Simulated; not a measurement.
## Geometry relaxation, with input and output: SiNH$_{5}$O

SiNH$_{5}$O, computed with RKS PBE0-D4/def2-TZVP.

Figures and captions count atoms from 1; the log counts them from 0 in places.

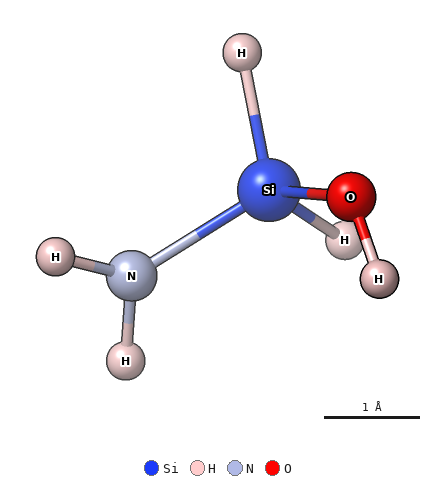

*The input geometry (ball-and-stick view, seen at a tilt).*

## Input file
```yaml
crystal:
  periodic: [false, false, false]
  atoms:
    - {symbol: Si, position_ang: [-0.312092, 1.147609, -0.265374]}
    - {symbol: H, position_ang: [-1.544048, 0.475762, -0.732836]}
    - {symbol: H, position_ang: [0.369798, 0.395620, 0.823362]}
    - {symbol: N, position_ang: [-0.677892, 2.660957, 0.428897]}
    - {symbol: O, position_ang: [0.619570, 1.174621, -1.625226]}
    - {symbol: H, position_ang: [-1.247910, 3.358909, -0.017172]}
    - {symbol: H, position_ang: [-0.187106, 3.017610, 1.229733]}
    - {symbol: H, position_ang: [1.486886, 1.576049, -1.555700]}
basis:
  gaussian: {orbitals: def2-TZVP}
hamiltonian: {xc: pbe0, dispersion: d4}
relax: {f_tol: 0.005, max_steps: 200}
```

Run as:
```bash
dft run in.yaml --threads 8 --pin off --events-out ev --progress --plain --max-ram 19148MiB
```

## Output
```
Functional definition: PBE0
  name "PBE0"
  cite "Adamo & Barone, J. Chem. Phys. 110, 6158 (1999) doi:10.1063/1.478522"
  cite "Perdew, Burke & Ernzerhof, Phys. Rev. Lett. 77, 3865 (1996) doi:10.1103/PhysRevLett.77.3865"
  parent pbe
  parameter a = 0.25
  parameter kappa = 0.804
  parameter beta = 0.06672455060314922
  exchange = (1 - a)*pbe_x(kappa = kappa, mu = beta*pi^2/3) + a*exact_x
  correlation = pbe_c(beta = beta)
794 factors; their error is unknown
mean field evaluation 1: about -11483.4371 eV, gradient 7.4e1 eV
mean field evaluation 2: about -11471.6939 eV, gradient 1.0e2 eV
mean field evaluation 4: about -11492.6148 eV, gradient 4.7e0 eV
mean field evaluation 8: about -11492.6526 eV, gradient 2.3e-2 eV
mean field evaluation 16: about -11492.6925 eV, gradient 3.6e-5 eV
mean field -11492.69247685 eV, -422.3486584976 hartree, gradient 3.6e-5 eV, S^2 0.000000; 0 other end points of the search recorded, 0 dependent functions left out
the calculation of the forces begins
reference -11492.69250431 eV, -422.3486595066 hartree; 17, 17 occupied and 112, 112 virtual orbitals, 794 factors
relax step   1: F+E_penalty+E_count = -11492.78743706 eV  Δ(F+E_penalty+E_count) = +0.000e0 eV  max|allowed force component| = 4.968e-2 eV/Å  Δτ_max = 0.0000 Å  (25 SCF iters, accepted)
these checks for a lower state are left out or cut short: starts, cluster_reference, orbital_swaps, neighbouring_geometries, increment
794 factors; their error is unknown
mean field -11492.69255278 eV, -422.3486612879 hartree, gradient 1.1e-5 eV, S^2 0.000000; 0 other end points of the search recorded, 0 dependent functions left out
the calculation of the forces begins
reference -11492.69258024 eV, -422.3486622970 hartree; 17, 17 occupied and 112, 112 virtual orbitals, 794 factors
relax step   2: F+E_penalty+E_count = -11492.78750970 eV  Δ(F+E_penalty+E_count) = -7.264e-5 eV  max|allowed force component| = 1.310e-2 eV/Å  Δτ_max = 0.0029 Å  (32 SCF iters, accepted)
these checks for a lower state are left out or cut short: starts, cluster_reference, orbital_swaps, neighbouring_geometries, increment
794 factors; their error is unknown
mean field -11492.69256340 eV, -422.3486616782 hartree, gradient 1.1e-5 eV, S^2 0.000000; 0 other end points of the search recorded, 0 dependent functions left out
the calculation of the forces begins
reference -11492.69259086 eV, -422.3486626874 hartree; 17, 17 occupied and 112, 112 virtual orbitals, 794 factors
relax step   3: F+E_penalty+E_count = -11492.78751671 eV  Δ(F+E_penalty+E_count) = -7.015e-6 eV  max|allowed force component| = 4.727e-3 eV/Å  Δτ_max = 0.0006 Å  (20 SCF iters, accepted)
794 factors; their error is unknown
mean field evaluation 32: about -11483.4345 eV, gradient 7.4e1 eV
```

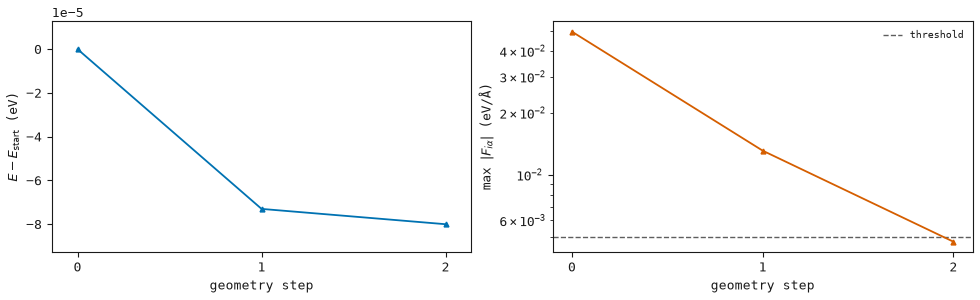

*Progress of the relaxation, step by step (the first geometry is step 0 here and step 1 in the log).*

Over 2 geometry steps the energy falls by next to nothing (0.0 eV). The largest force component goes from 0.05 to 0.0047 eV/Å. No atom moves by more than 0.005 Å after the best rigid fit.

```
mean field -11492.69256340 eV, -422.3486616782 hartree, gradient 1.1e-5 eV, S^2 0.000000; 1 other end points of the search recorded, 0 dependent functions left out
the calculation of the forces begins
reference -11492.69259086 eV, -422.3486626874 hartree; 17, 17 occupied and 112, 112 virtual orbitals, 794 factors
Total energy: -11492.78754417 eV, -422.3521521571 hartree
Atom 0 at    -0.310848     1.146783    -0.263528 Å, force    -0.004727    -0.001874     0.002090 eV/Å
Atom 1 at    -1.544269     0.478735    -0.733637 Å, force     0.000115     0.000139     0.000398 eV/Å
Atom 2 at     0.371092     0.394142     0.823015 Å, force     0.000187    -0.000226    -0.000409 eV/Å
Atom 3 at    -0.678236     2.660799     0.429149 Å, force     0.001229     0.000613     0.003385 eV/Å
Atom 4 at     0.619228     1.174618    -1.624999 Å, force     0.003701     0.000762    -0.004532 eV/Å
Atom 5 at    -1.248855     3.357741    -0.017677 Å, force    -0.000379    -0.000912    -0.000714 eV/Å
Atom 6 at    -0.187791     3.018985     1.229535 Å, force    -0.000465     0.002104    -0.000411 eV/Å
Atom 7 at     1.486885     1.575335    -1.556173 Å, force     0.000339    -0.000606     0.000192 eV/Å
Dipole moment:     0.192246     0.410224     0.211782 e Å
```

## Trajectory as extended XYZ (Å, eV, eV/Å), 3 frames, from step=1 to step=3
```
8
Properties=species:S:1:pos:R:3:forces:R:3 step=1 energy=-11492.78744
Si   -0.3121    1.1476   -0.2654    0.0224  -0.0290   0.0497
H    -1.5440    0.4758   -0.7328   -0.0065   0.0076  -0.0088
H     0.3698    0.3956    0.8234   -0.0065   0.0070  -0.0169
N    -0.6779    2.6610    0.4289   -0.0111   0.0102  -0.0082
O     0.6196    1.1746   -1.6252    0.0043   0.0038  -0.0177
H    -1.2479    3.3589   -0.0172    0.0005   0.0013   0.0016
H    -0.1871    3.0176    1.2297   -0.0005   0.0006  -0.0002
H     1.4869    1.5760   -1.5557   -0.0027  -0.0014   0.0005
8
Properties=species:S:1:pos:R:3:forces:R:3 step=2 energy=-11492.78751
Si   -0.3108    1.1469   -0.2637   -0.0039  -0.0092   0.0131
H    -1.5440    0.4786   -0.7336   -0.0021  -0.0007  -0.0003
H     0.3711    0.3942    0.8235   -0.0028   0.0036  -0.0061
N    -0.6782    2.6608    0.4290    0.0005   0.0037   0.0033
O     0.6191    1.1745   -1.6250    0.0082   0.0018  -0.0096
H    -1.2484    3.3580   -0.0179    0.0001  -0.0014  -0.0002
H    -0.1880    3.0185    1.2297   -0.0005   0.0029   0.0002
H     1.4865    1.5757   -1.5563    0.0006  -0.0007  -0.0003
8
Properties=species:S:1:pos:R:3:forces:R:3 step=3 energy=-11492.78752
Si   -0.3108    1.1468   -0.2635   -0.0047  -0.0019   0.0021
H    -1.5443    0.4787   -0.7336    0.0001   0.0001   0.0004
H     0.3711    0.3941    0.8230    0.0002  -0.0002  -0.0004
N    -0.6782    2.6608    0.4291    0.0012   0.0006   0.0034
O     0.6192    1.1746   -1.6250    0.0037   0.0008  -0.0045
H    -1.2489    3.3577   -0.0177   -0.0004  -0.0009  -0.0007
H    -0.1878    3.0190    1.2295   -0.0005   0.0021  -0.0004
H     1.4869    1.5753   -1.5562    0.0003  -0.0006   0.0002
```

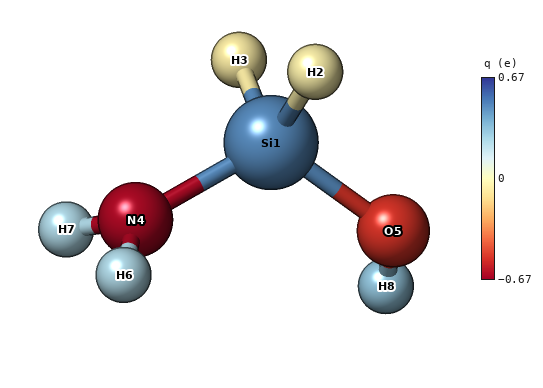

*Mulliken charges, as the colour of each atom (ball-and-stick view, seen at a tilt; atoms are numbered from 1 in the order of the input; Mulliken charges depend strongly on the basis).*

By element: Si +0.47, H −0.07 to +0.32, N −0.64 and O −0.52 e.

## Summary

| quantity | value |
| --- | --- |
| outcome | converged |
| total energy | −11492.7875 eV |
| mean-field energy | −11492.6926 eV |
| dispersion energy | −0.0950 eV |
| SCF solution under orbital rotations | stable |
| largest force (length of the vector) at the end | 0.006 eV/Å |
| dipole moment | 2.40 D |
| hardware | 8 threads of Arm Neoverse V2, 23 GiB of memory available, shared host |
| wall time | 2.1 s (CPU time 13 s) |
| peak memory | 0.6 GiB |
